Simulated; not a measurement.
# Structure of CaS

Oldhamite (CaS), cubic, space group Fm3̄m (No. 225), with a = 5.710 Å. Cell and atoms were relaxed with PBE.

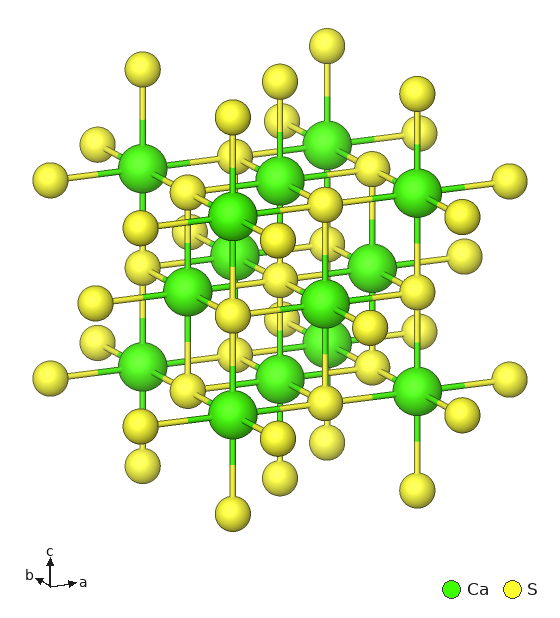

Atoms beyond the cell are drawn where they complete the neighbours of those inside.

**By how many S atoms is Ca surrounded, and in which shape?** Six S, at the corners of a regular octahedron, 2.86 Å away.

**And seen from S: to which atoms is it bound?** To six Ca.

**Which formula do these two numbers give?** Each Ca has 6 bonds to S and each S has 6 to Ca, so there is 6/6 = 1 S for each Ca: CaS.

The run (cell relaxation, PBE, CaS, 2 atoms, k-mesh 8×8×8, cutoff 925.2 eV) took 3.6 s on 4 threads of Arm Neoverse V1, shared host.
